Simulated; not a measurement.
# Zn: how the functional changes the phonons

Zinc (Zn), hexagonal, space group P6₃/mmc (No. 194). Each set was computed at the lattice constants that its functional gives at zero pressure. All runs share their settings: phonons by linear response on a 6 × 6 × 2 mesh of wavevectors (a plane-wave cutoff of 420 eV and 24 × 24 × 10 k-points).

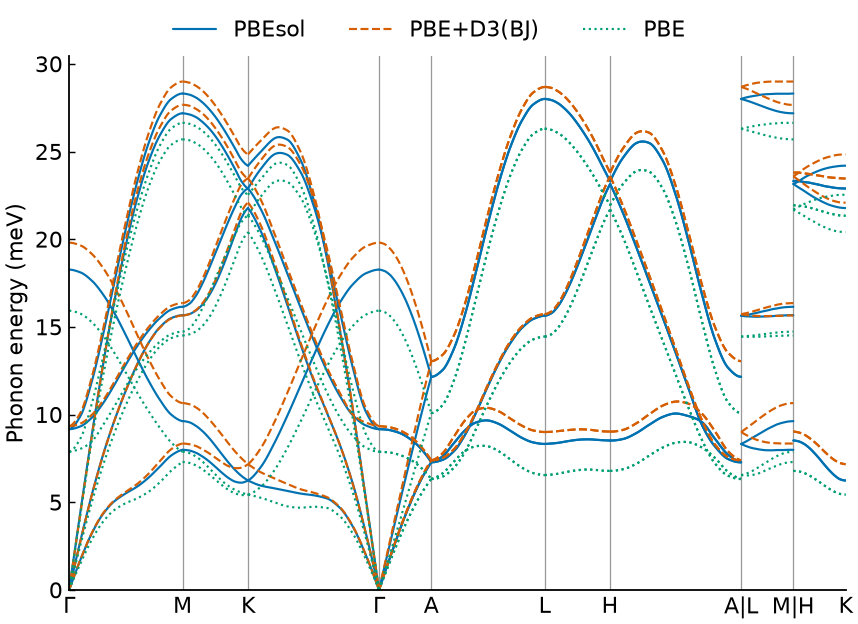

| functional | lattice constants | highest frequency on the path |
| --- | --- | --- |
| PBEsol | a = 2.596 Å and c = 4.880 Å | 28.3 meV |
| PBE+D3(BJ) | a = 2.606 Å and c = 4.869 Å | 29.0 meV |
| PBE | a = 2.640 Å and c = 5.065 Å | 26.6 meV |

The highest frequency is 29.0 meV with PBE+D3(BJ) and 26.6 meV with PBE, 8.8 % apart. At L the lowest branch lies at 8.3 meV (PBEsol), 9.0 meV (PBE+D3(BJ)) and 6.6 meV (PBE).

Measured cost of the runs behind these results (DFPT phonons, Zn, 2 atoms, k-mesh 24×24×10, cutoff 420 eV, q-mesh 6×6×2), on shared hosts:

| level | hardware | wall time |
| --- | --- | --- |
| PBEsol | 8 threads of Intel Xeon at 2.70GHz | 9.7 min |
| PBE+D3(BJ) | 4 threads of Arm Neoverse V2 | 11 min |
| PBE | 8 threads of Arm Neoverse V1 | 7.9 min |
